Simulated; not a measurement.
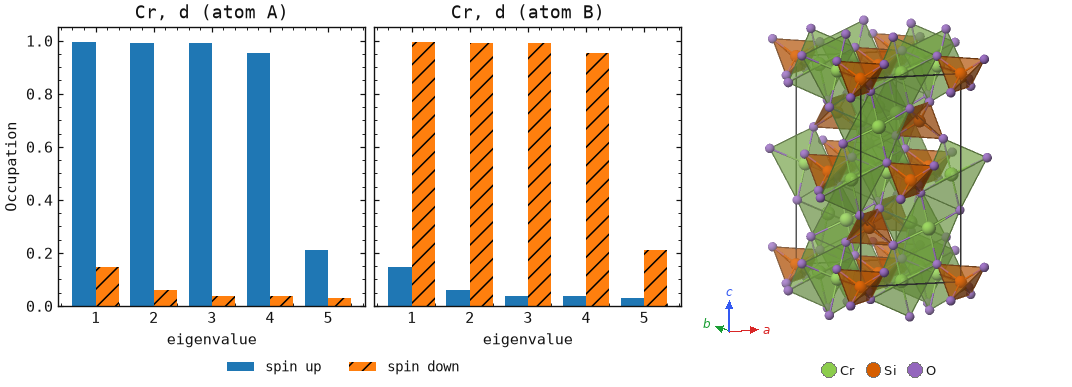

Figure made from data computed with an electronic-structure code.

Eigenvalues of the local occupation matrix of the d shell, one panel for each unlike atom (Löwdin-orthogonalised atomic projectors). The structure is drawn too.

Input of the run:

```
crystal:
  lattice:
    - [0.0, 5.59923887, 4.80915914]
    - [2.85852449, 0.0, 4.80915914]
    - [2.85852449, 5.59923887, 0.0]
  atoms:
    - { symbol: Cr, position: [0.4816, 0.4816, 0.7684] }
    - { symbol: Cr, position: [0.7684, 0.7684, 0.4816] }
    - { symbol: Cr, position: [0.5184, 0.5184, 0.2316] }
    - { symbol: Cr, position: [0.2316, 0.2316, 0.5184] }
    - { symbol: Si, position: [0.125, 0.125, 0.125] }
    - { symbol: Si, position: [0.875, 0.875, 0.875] }
    - { symbol: O, position: [0.3229, 0.1401, 0.7747] }
    - { symbol: O, position: [0.1401, 0.3229, 0.2623] }
    - { symbol: O, position: [0.2623, 0.7747, 0.1401] }
    - { symbol: O, position: [0.7747, 0.2623, 0.3229] }
    - { symbol: O, position: [0.6771, 0.8599, 0.2253] }
    - { symbol: O, position: [0.8599, 0.6771, 0.7377] }
    - { symbol: O, position: [0.7377, 0.2253, 0.8599] }
    - { symbol: O, position: [0.2253, 0.7377, 0.6771] }
  symmetry: { detect: false, time_reversal: true }
kpoints:
  mp_grid: { grid: [4, 4, 4], shift: [0, 0, 0] }
magnetization:
  spin_polarized: true
scf:
  occupations: { method: cold, width: 0.0642 }
  lower_state_search: "off"
  max_iter: 200
hamiltonian:
  pseudopotentials: { kind: paw }
  xc: pbe
  hubbard:
    projectors: all-electron-ortho-atomic
    sites: [{ species: Cr, l: d, u_eff: 6.07 }]
basis:
  ecutwfc: 420
  fft_grid_basis: typed
output:
  forces: true
  stress: true
  eigenvalues: true
  bader: true
  populations: true
  elf: true
  write_potential: true
  volumetric_format: npy
  dos:
    e_range: [-12, 8]
    de: 0.05
    projected: { site_lists: { Cr: [Cr], O: [O], Si: [Si] } }
checkpoint:
  read: saved_state
```

> What configuration do these occupations show?

Counting eigenvalues over 0.6 as filled, Cr (atom A) has 4 filled d states (d⁴), 4 up and 0 down, high spin; the eigenvalues sum to 4.5; Cr (atom B) has 4 filled d states (d⁴), 0 up and 4 down, high spin; the eigenvalues sum to 4.5. The small eigenvalues come from mixing with neighbours' orbitals.

The atoms aren't at rest in this cell (largest force 0.7 eV/Å), so the relaxed material can differ. The cell is at 8 GPa in this functional.

Timing: the run behind this (14 atoms in its input) took 4.2 min of wall time on 2 threads (processor not recorded). The program was a development build.
